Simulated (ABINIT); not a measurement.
# Quasiparticle gap of Diamond (Fd-3m, 2 atoms a cell) in ABINIT

Wanted: ground state, empty states, screening and self-energy for Diamond (Fd-3m, 2 atoms a cell).

Program: ABINIT 10.8.3. Level of theory: LDA and many-body steps on it, plane waves. Results are calculated unless marked as measured.

**What was measured.**

- Gap 5.47 eV: experimental band gap used as input; bulk crystal (quoted in “Enhanced Electron Emission Performance and Air‐Surface Stability in ScO‐Terminated Diamond for Thermionic Energy Converters”, 2024, pmc:11600692).

- Gap 5.5 eV: band gap, experimental literature value; bulk crystal (quoted in “Fermi level pinning by defects can explain the large reported carbon 1s binding energy variations in diamond”, 2019, arxiv:1902.02958).

## Step 1: The structure

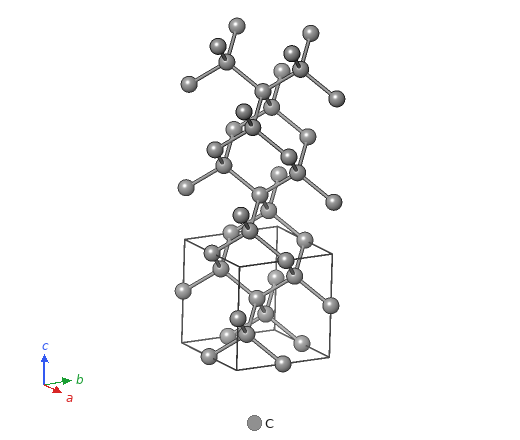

The cell as given, slightly off an axis (carbon grey). 1×1×3 cells are drawn. This picture shows the conventional cell, with its axes. Some periodic images of atoms are drawn too.

The cell and positions come from the Crystallography Open Database and are kept as given unless a step says otherwise.

## Step 2: Ground state

This step: ABINIT 10.8.3; DFT, LDA, plane waves, norm-conserving pseudopotentials.

The ground-state density comes first.

Input file run.abi:

```
acell 3*1.0 Angstrom
rprim 
  -0.000000000000 1.783370000000 1.783370000000
  1.783370000000 -0.000000000000 1.783370000000
  1.783370000000 1.783370000000 0.000000000000
ntypat 1
znucl 6
natom 2
typat 1 1
xred 
  -0.000000000000 0.000000000000 0.000000000000
  0.250000000000 0.250000000000 0.250000000000
pp_dirpath "pseudos"
pseudos "C.upf"
ecut 37
ngkpt 10 10 10
nshiftk 1
shiftk 0 0 0
kptopt 1
chksymbreak 0
nband 9
occopt 1
tolvrs 1e-10
nstep 60
prtwf 0
optforces 0
optstress 0
indata_prefix "in"
outdata_prefix "out"
tmpdata_prefix "tmp"
```

On the command line:

```sh
$ OMP_NUM_THREADS=1 mpirun -n 4 abinit run.abi > log
```

Numbers of over 12 decimals in the logs are rounded to 6 here.

The log of the run:

```text
.Version 10.8.3 of ABINIT. v10.8.2 released Aug 2026.

 Symmetries : space group Fd -3 m (#227); Bravais cF (face-center cubic)
================================================================================
 Values of the parameters that define the memory need of the present run
     intxc =       0    ionmov =       0      iscf =       7    lmnmax =       4
     lnmax =       4     mgfft =      30  mpssoang =       2    mqgrid =    3001
     natom =       2  nloc_mem =       1    nspden =       1   nspinor =       1
    nsppol =       1      nsym =      48    n1xccc =    2501    ntypat =       1
    occopt =       1   xclevel =       1
-    mband =           9        mffmem =           1         mkmem =          12
       mpw =         845          nfft =       27000          nkpt =          47
================================================================================
  Rough estimation (10% accuracy) of disk space for files :
================================================================================

--------------------------------------------------------------------------------
------------- Echo of variables that govern the present computation ------------
--------------------------------------------------------------------------------
 -outvars: echo values of preprocessed input variables --------
            acell      1.8897261259E+00  1.8897261259E+00  1.8897261259E+00 Bohr

      chksymbreak           0
             ecut      3.70000000E+01 Hartree
-          fftalg         312

              ixc       -1012
              kpt      0.00000000E+00  0.00000000E+00  0.00000000E+00
                       1.00000000E-01  0.00000000E+00  0.00000000E+00
                       2.00000000E-01  0.00000000E+00  0.00000000E+00
                       3.00000000E-01  0.00000000E+00  0.00000000E+00
                       4.00000000E-01  0.00000000E+00  0.00000000E+00
                       5.00000000E-01  0.00000000E+00  0.00000000E+00
                       1.00000000E-01  1.00000000E-01  0.00000000E+00
                       2.00000000E-01  1.00000000E-01  0.00000000E+00
                       3.00000000E-01  1.00000000E-01  0.00000000E+00
   [... 36 further rows ...]
                      -3.00000000E-01  4.00000000E-01  2.00000000E-01
                      -3.00000000E-01  5.00000000E-01  2.00000000E-01
         kptrlatt       10    0    0      0   10    0      0    0   10
          kptrlen      4.76601409E+01
P           mkmem          12
            natom           2
            nband           9
            ngfft          30      30      30
             nkpt          47
            nstep          60
             nsym          48
           ntypat           1
              occ      2.000000  2.000000  2.000000  2.000000  0.000000  0.000000
[...]
optforces           0
        optstress           0
            prtwf           0
            rprim     -0.0000000000E+00  1.7833700000E+00  1.7833700000E+00
[...]
spgroup         227

           tolvrs      1.00000000E-10

             xred      0.0000000000E+00  0.0000000000E+00  0.0000000000E+00
[...]
znucl        6.00000

================================================================================

 chkinp: Checking input parameters for consistency.

================================================================================
== DATASET  1 ==================================================================
-   mpi_nproc: 4, omp_nthreads: 1 (-1 if OMP is not activated)

--- !DatasetInfo
iteration_state: {dtset: 1, }
dimensions: {natom: 2, nkpt: 47, mband: 9, nsppol: 1, nspinor: 1, nspden: 1, mpw: 845, }
cutoff_energies: {ecut:  37.0, pawecutdg:  -1.0, }
electrons: {nelect:   8.00000000E+00, charge:   0.00000000E+00, occopt:   1.00000000E+00, tsmear:   1.00000000E-02, }

 Real(R)+Recip(G) space primitive vectors, cartesian coordinates (Bohr,Bohr^-1):
 R(1)=  0.0000000  3.3700809  3.3700809  G(1)= -0.1483644  0.1483644  0.1483644
 R(2)=  3.3700809  0.0000000  3.3700809  G(2)=  0.1483644 -0.1483644  0.1483644
 R(3)=  3.3700809  3.3700809  0.0000000  G(3)=  0.1483644  0.1483644 -0.1483644
 Unit cell volume ucvol=  7.6551017E+01 bohr^3
 Angles (23,13,12)=  6.00000000E+01  6.00000000E+01  6.00000000E+01 degrees

 getcut: wavevector=  0.0000  0.0000  0.0000  ngfft=  30  30  30
         ecut(hartree)=     37.000   => boxcut(ratio)=   2.30135

 getcut : COMMENT -
  Note that boxcut > 2.2 ; recall that boxcut=Gcut(box)/Gcut(sphere) = 2
  is sufficient for exact treatment of convolution.
  Such a large boxcut is a waste : you could raise ecut
  e.g. ecut=   48.989798 Hartrees makes boxcut=2

--- Pseudopotential description ------------------------------------------------
- C Generated using ONCVPSP code by D. R. Hamann
-  6.00000   4.00000  180309                  znucl, zion, pspdat
12 -1012 1 -1 1234                            pspcod,pspxc,lmax,lloc,mmax
     nproj     2     2
  pspatm : epsatm=    4.35103003
         --- l  ekb(1:nproj) -->
[...]
1   -4.185684   -0.892924
 pspatm: atomic psp has been read  and splines computed

   6.96164805E+01                                ecore*ucvol(ha*bohr**3)
--------------------------------------------------------------------------------

_setup2: Arith. and geom. avg. npw (full set) are     822.485     822.457

================================================================================

--- !BeginCycle
iteration_state: {dtset: 1, }
solver: {iscf: 7, nstep: 60, nline: 4, wfoptalg: 0, }
tolerances: {tolvrs: 1.00E-10, }

     iter   Etot(hartree)      deltaE(h)  residm     vres2
 ETOT  1  -12.045968769782    -1.205E+01 1.523E-01 7.209E+01
 ETOT  2  -12.063805947232    -1.784E-02 6.665E-03 2.061E-01
 ETOT  3  -12.063825716639    -1.977E-05 3.224E-03 6.572E-03
 ETOT  4  -12.063826148751    -4.321E-07 1.602E-03 5.775E-06
 ETOT  5  -12.063826149108    -3.574E-10 1.268E-03 5.807E-09
 ETOT  6  -12.063826149108     1.030E-13 1.212E-03 4.572E-11

 At SCF step    6       vres2   =  4.57E-11 < tolvrs=  1.00E-10 =>converged.

--- !ResultsGS
iteration_state: {dtset: 1, }
comment   : Summary of ground state results
lattice_vectors:
- [ -0.0000000,   3.3700809,   3.3700809, ]
- [  3.3700809,  -0.0000000,   3.3700809, ]
- [  3.3700809,   3.3700809,   0.0000000, ]
lattice_lengths: [   4.76601,    4.76601,    4.76601, ]
lattice_angles: [ 60.000,  60.000,  60.000, ] # degrees, (23, 13, 12)
lattice_volume:   7.6551017E+01
convergence: {deltae:  1.030E-13, res2:  4.572E-11, residm:  1.212E-03, diffor:  0.000E+00, }
etotal    :  -1.20638261E+01
entropy   :   0.00000000E+00
fermie    :   3.68790911E-01
cartesian_stress_tensor: null
pressure_GPa: null
xred      :
- [  0.0000E+00,   0.0000E+00,   0.0000E+00,  C]
- [  2.5000E-01,   2.5000E-01,   2.5000E-01,  C]
cartesian_forces: null
force_length_stats: {min: null, max: null, mean: null, }

 Integrated electronic density in atomic spheres:
 ------------------------------------------------
 Atom  Sphere_radius  Integrated_density
    1        2.00000          4.69161343
    2        2.00000          4.65376417
================================================================================

 ----iterations are completed or convergence reached----

 Mean square residual over all n,k,spin=   61.993E-07; max=  12.116E-04
 reduced coordinates (array xred) for    2 atoms
       0.000000000000      0.000000000000      0.000000000000
       0.250000000000      0.250000000000      0.250000000000
 rms dE/dt=  0.0000E+00; max dE/dt=  0.0000E+00; dE/dt below (all hartree)
    1       0.000000000000      0.000000000000      0.000000000000
    2       0.000000000000      0.000000000000      0.000000000000

 cartesian coordinates (angstrom) at end:
    1      0.000000     0.000000     0.000000
    2      0.891685     0.891685     0.891685
 length scales=  1.889726125908  1.889726125908  1.889726125908 bohr
              =  1.000000000000  1.000000000000  1.000000000000 angstroms
 prteigrs : about to open file out_EIG
 Fermi (or HOMO) energy (hartree) =   0.36879   Average Vxc (hartree)=  -0.50413
 Eigenvalues (hartree) for nkpt=  47  k points:
 kpt#   1, nband=  9, wtk=  0.00100, kpt=  0.0000  0.0000  0.0000 (reduced coord)
  -0.41574    0.36879    0.36879    0.36879    0.57315    0.57315    0.57315    0.86555
   1.06680
 prteigrs : prtvol=0 or 1, do not print more k-points.

--- !EnergyTerms
iteration_state     : {dtset: 1, }
comment             : Components of total free energy in Hartree
kinetic             :  8.52275355347911E+00
hartree             :  9.56771026470832E-01
xc                  : -4.33221440732825E+00
Ewald energy        : -1.27873442426994E+01
psp_core            :  9.09412870299240E-01
local_psp           : -4.68051972096022E+00
non_local_psp       : -6.52685228369418E-01
total_energy        : -1.20638261491081E+01
total_energy_eV     : -3.28273432947746E+02
band_energy         :  3.27132636195771E-01

== END DATASET(S) ==============================================================
================================================================================

 -outvars: echo values of variables after computation  --------
           etotal     -1.2063826149E+01
            nband           9
             nkpt          47
          spgroup         227
 [... the other variables as echoed above ...]

 Calculation completed.
```

The job ended after 5.7 s (4 MPI ranks of Arm Neoverse N1, shared host; peak memory 0.25 GiB).

This step gave:

* total energy: -328.2734 eV
* gap: 4.179 eV
* k of the valence top: 0, 0, 0
* k of the conduction bottom: 0.4, 0.4, 0
* least direct gap: 5.561 eV

The gap is indirect, with the least direct gap 1.38 eV higher.

## Step 3: Bands along the symmetry lines

The cheap functional maps the bands first; the places of the edges decide which points the dearer methods must see.

Input file run.abi:

```
acell 3*1.0 Angstrom
rprim 
  -0.000000000000 1.783370000000 1.783370000000
  1.783370000000 -0.000000000000 1.783370000000
  1.783370000000 1.783370000000 0.000000000000
ntypat 1
znucl 6
natom 2
typat 1 1
xred 
  -0.000000000000 0.000000000000 0.000000000000
  0.250000000000 0.250000000000 0.250000000000
pp_dirpath "pseudos"
pseudos "C.upf"
ecut 37
iscf -2
irdden 1
kptopt 0
nkpt 50
kpt 
  0.00000000 0.00000000 0.00000000
  0.06250000 0.00000000 0.06250000
  0.12500000 0.00000000 0.12500000
  0.18750000 0.00000000 0.18750000
  0.25000000 0.00000000 0.25000000
  0.31250000 0.00000000 0.31250000
  0.37500000 0.00000000 0.37500000
  0.43750000 0.00000000 0.43750000
  0.50000000 0.00000000 0.50000000
  0.51562500 0.03125000 0.51562500
  0.53125000 0.06250000 0.53125000
  0.54687500 0.09375000 0.54687500
  0.56250000 0.12500000 0.56250000
  0.57812500 0.15625000 0.57812500
  0.59375000 0.18750000 0.59375000
  0.60937500 0.21875000 0.60937500
  0.62500000 0.25000000 0.62500000
  0.37500000 0.37500000 0.75000000
  0.32812500 0.32812500 0.65625000
  0.28125000 0.28125000 0.56250000
  0.23437500 0.23437500 0.46875000
  0.18750000 0.18750000 0.37500000
  0.14062500 0.14062500 0.28125000
  0.09375000 0.09375000 0.18750000
  0.04687500 0.04687500 0.09375000
  0.00000000 0.00000000 0.00000000
  0.06250000 0.06250000 0.06250000
  0.12500000 0.12500000 0.12500000
  0.18750000 0.18750000 0.18750000
  0.25000000 0.25000000 0.25000000
  0.31250000 0.31250000 0.31250000
  0.37500000 0.37500000 0.37500000
  0.43750000 0.43750000 0.43750000
  0.50000000 0.50000000 0.50000000
  0.50000000 0.46875000 0.53125000
  0.50000000 0.43750000 0.56250000
  0.50000000 0.40625000 0.59375000
  0.50000000 0.37500000 0.62500000
  0.50000000 0.34375000 0.65625000
  0.50000000 0.31250000 0.68750000
  0.50000000 0.28125000 0.71875000
  0.50000000 0.25000000 0.75000000
  0.50000000 0.21875000 0.71875000
  0.50000000 0.18750000 0.68750000
  0.50000000 0.15625000 0.65625000
  0.50000000 0.12500000 0.62500000
  0.50000000 0.09375000 0.59375000
  0.50000000 0.06250000 0.56250000
  0.50000000 0.03125000 0.53125000
  0.50000000 0.00000000 0.50000000
istwfk *1
nband 11
nbdbuf 2
tolwfr 1e-08
nstep 40
prtwf 0
prtvol 0
indata_prefix "in"
outdata_prefix "out"
tmpdata_prefix "tmp"
```

The log of the run:

```text
.Version 10.8.3 of ABINIT. v10.8.2 released Aug 2026.

 Symmetries : space group Fd -3 m (#227); Bravais cF (face-center cubic)
[... echo of the input left out ...]
== DATASET  1 ==================================================================
-   mpi_nproc: 4, omp_nthreads: 1 (-1 if OMP is not activated)

--- !DatasetInfo
iteration_state: {dtset: 1, }
dimensions: {natom: 2, nkpt: 50, mband: 11, nsppol: 1, nspinor: 1, nspden: 1, mpw: 869, }
cutoff_energies: {ecut:  37.0, pawecutdg:  -1.0, }
electrons: {nelect:   8.00000000E+00, charge:   0.00000000E+00, occopt:   1.00000000E+00, tsmear:   1.00000000E-02, }

 Real(R)+Recip(G) space primitive vectors, cartesian coordinates (Bohr,Bohr^-1):
 R(1)=  0.0000000  3.3700809  3.3700809  G(1)= -0.1483644  0.1483644  0.1483644
 R(2)=  3.3700809  0.0000000  3.3700809  G(2)=  0.1483644 -0.1483644  0.1483644
 R(3)=  3.3700809  3.3700809  0.0000000  G(3)=  0.1483644  0.1483644 -0.1483644
 Unit cell volume ucvol=  7.6551017E+01 bohr^3
 Angles (23,13,12)=  6.00000000E+01  6.00000000E+01  6.00000000E+01 degrees

 getcut: wavevector=  0.0000  0.0000  0.0000  ngfft=  30  30  30
         ecut(hartree)=     37.000   => boxcut(ratio)=   2.30135

 getcut : COMMENT -
  Note that boxcut > 2.2 ; recall that boxcut=Gcut(box)/Gcut(sphere) = 2
  is sufficient for exact treatment of convolution.
  Such a large boxcut is a waste : you could raise ecut
  e.g. ecut=   48.989798 Hartrees makes boxcut=2

--- Pseudopotential description ------------------------------------------------
- C Generated using ONCVPSP code by D. R. Hamann
-  6.00000   4.00000  180309                  znucl, zion, pspdat
12 -1012 1 -1 1234                            pspcod,pspxc,lmax,lloc,mmax
     nproj     2     2
  pspatm : epsatm=    4.35103003
         --- l  ekb(1:nproj) -->
             0    6.431505    0.400560
             1   -4.185684   -0.892924
 pspatm: atomic psp has been read  and splines computed

--------------------------------------------------------------------------------

================================================================================
 prteigrs : about to open file out_EIG
 Non-SCF case, kpt    1 (  0.00000  0.00000  0.00000), residuals and eigenvalues=
  1.01E-09  2.01E-09  2.78E-09  1.61E-09  3.91E-09  4.62E-09  7.77E-09  5.68E-09
  2.62E-09  8.21E-05  5.47E-04
 -4.1574E-01  3.6879E-01  3.6879E-01  3.6879E-01  5.7315E-01  5.7315E-01
  5.7315E-01  8.6555E-01  1.0668E+00  1.3609E+00  1.3699E+00
 Non-SCF case, kpt    2 (  0.06250  0.00000  0.06250), residuals and eigenvalues=
  7.07E-10  1.03E-09  7.31E-09  2.43E-09  1.46E-09  7.74E-09  2.12E-09  3.46E-09
[...]
-4.1044E-01  3.4838E-01  3.4838E-01  3.5638E-01  5.6912E-01  5.9797E-01
  5.9797E-01  8.6808E-01  1.0758E+00  1.2349E+00  1.3772E+00
 Non-SCF case, kpt    3 (  0.12500  0.00000  0.12500), residuals and eigenvalues=
  6.87E-09  1.20E-09  6.56E-09  4.02E-09  1.91E-09  4.38E-09  4.97E-09  4.40E-09
[...]
-3.9460E-01  3.0522E-01  3.0522E-01  3.2169E-01  5.5851E-01  6.5418E-01
  6.5418E-01  8.6174E-01  1.1003E+00  1.1337E+00  1.3876E+00
[...]
Non-SCF case, kpt   49 (  0.50000  0.03125  0.53125), residuals and eigenvalues=
[...]
-9.4673E-02 -9.4673E-02  1.3364E-01  1.3364E-01  5.4914E-01  5.4914E-01
  9.7696E-01  9.7696E-01  1.2075E+00  1.2075E+00  1.5512E+00
 Non-SCF case, kpt   50 (  0.50000  0.00000  0.50000), residuals and eigenvalues=
[...]
-9.5552E-02 -9.5552E-02  1.3663E-01  1.3663E-01  5.4369E-01  5.4369E-01
  9.7942E-01  9.7942E-01  1.2106E+00  1.2106E+00  1.5571E+00

--- !ResultsGS
iteration_state: {dtset: 1, }
comment   : Summary of ground state results
lattice_vectors:
- [ -0.0000000,   3.3700809,   3.3700809, ]
- [  3.3700809,  -0.0000000,   3.3700809, ]
- [  3.3700809,   3.3700809,   0.0000000, ]
lattice_lengths: [   4.76601,    4.76601,    4.76601, ]
lattice_angles: [ 60.000,  60.000,  60.000, ] # degrees, (23, 13, 12)
lattice_volume:   7.6551017E+01
convergence: {deltae:  0.000E+00, res2:  0.000E+00, residm:  9.912E-09, diffor:  0.000E+00, }
etotal    :  -1.20638261E+01
entropy   :   0.00000000E+00
fermie    :   3.68790911E-01
cartesian_stress_tensor: null
pressure_GPa: null
xred      :
- [  0.0000E+00,   0.0000E+00,   0.0000E+00,  C]
- [  2.5000E-01,   2.5000E-01,   2.5000E-01,  C]
cartesian_forces: null
force_length_stats: {min: null, max: null, mean: null, }

 Integrated electronic density in atomic spheres:
 ------------------------------------------------
 Atom  Sphere_radius  Integrated_density
[...]
================================================================================

 ----iterations are completed or convergence reached----

 Mean square residual over all n,k,spin=   37.366E-10; max=  99.124E-10
 reduced coordinates (array xred) for    2 atoms
[...]
cartesian coordinates (angstrom) at end:
    1      0.000000     0.000000     0.000000
    2      0.891685     0.891685     0.891685
 length scales=  1.889726125908  1.889726125908  1.889726125908 bohr
              =  1.000000000000  1.000000000000  1.000000000000 angstroms
 prteigrs : about to open file out_EIG
 Eigenvalues (hartree) for nkpt=  50  k points:
 kpt#   1, nband= 11, wtk=  1.00000, kpt=  0.0000  0.0000  0.0000 (reduced coord)
[...]
kpt#   2, nband= 11, wtk=  1.00000, kpt=  0.0625  0.0000  0.0625 (reduced coord)
[...]
kpt#   3, nband= 11, wtk=  1.00000, kpt=  0.1250  0.0000  0.1250 (reduced coord)
[...]
kpt#  49, nband= 11, wtk=  1.00000, kpt=  0.5000  0.0313  0.5313 (reduced coord)
  -0.09467   -0.09467    0.13364    0.13364    0.54914    0.54914    0.97696    0.97696
   1.20749    1.20749    1.55122
 kpt#  50, nband= 11, wtk=  1.00000, kpt=  0.5000  0.0000  0.5000 (reduced coord)
  -0.09555   -0.09555    0.13663    0.13663    0.54369    0.54369    0.97942    0.97942
   1.21064    1.21064    1.55712

== END DATASET(S) ==============================================================
================================================================================

 -outvars: echo values of variables after computation  --------
            nband          11
             nkpt          50
          spgroup         227
 [... the other variables as echoed above ...]

 Calculation completed.
```

Wall time 4.1 s (4 MPI ranks); peak memory 0.24 GiB; 16 s of CPU time.

This step gave:

```yaml
gap: 4.142 eV
k_of_the_valence_top: 0, 0, 0
k_of_the_conduction_bottom: 0.375, 0, 0.375
least_direct_gap: 5.561 eV
```

The gap is 4.142 eV, −0.036 eV from the run before at this level.

The electronic bands at the labelled points (eV, zero at the top of the highest filled band; v1 is the highest filled band, c1 the lowest empty one):

| point | v4 | v3 | v2 | v1 | c1 | c2 | c3 | c4 |
| --- | --- | --- | --- | --- | --- | --- | --- | --- |
| Γ | -21.35 | 0.00 | 0.00 | 0.00 | 5.56 | 5.56 | 5.56 | 13.52 |
| X | -12.64 | -12.64 | -6.32 | -6.32 | 4.76 | 4.76 | 16.62 | 16.62 |
| U | -12.79 | -11.61 | -9.38 | -5.38 | 5.67 | 10.70 | 14.24 | 15.52 |
| jump to K | -12.79 | -11.61 | -9.38 | -5.38 | 5.67 | 10.70 | 14.24 | 15.52 |
| Γ | -21.35 | 0.00 | 0.00 | 0.00 | 5.56 | 5.56 | 5.56 | 13.52 |
| L | -15.51 | -13.39 | -2.81 | -2.81 | 8.43 | 8.43 | 9.04 | 15.40 |
| W | -11.80 | -11.80 | -8.38 | -8.38 | 10.50 | 10.50 | 12.35 | 12.35 |
| X | -12.64 | -12.64 | -6.32 | -6.32 | 4.76 | 4.76 | 16.62 | 16.62 |

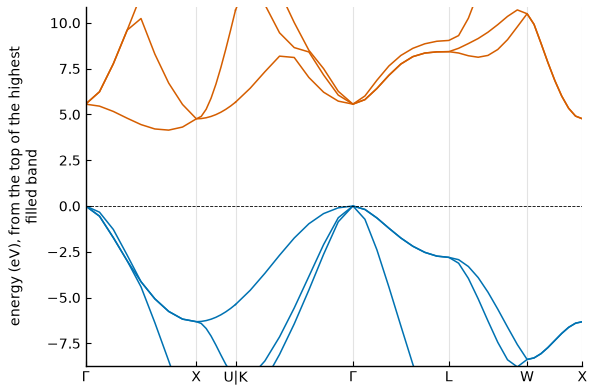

Electronic bands along the path; lines of filled and empty bands in two colours.

(Part 1 of 2 ends here.)

[Paths, hosts, dates, memory and timing lines, banners, echoed tables and standing remarks are left out of the program output.]

[Logs are printed without paths, hosts, clocks, repeated set-up lines and the standing remarks that a program may print on its own settings, such as how far it seeks lower states.]

[Runs of the session that timed out or met a known fault of the program may be left out.]

[Hosts, paths, dates, database ids (printed as entryN), source tags and the programs' standing remarks are cut or masked in the printed files.]

[G0W0 gaps are taken among the corrected bands and points alone; a level outside them can change the order at an edge.]

[Where the unnamed code stands beside ABINIT at settings called matched, ABINIT's density can come from a denser mesh and the files from another edition; pairs whose starting gaps differed by over 0.03 eV were left out, so agreement reads better than it is.]
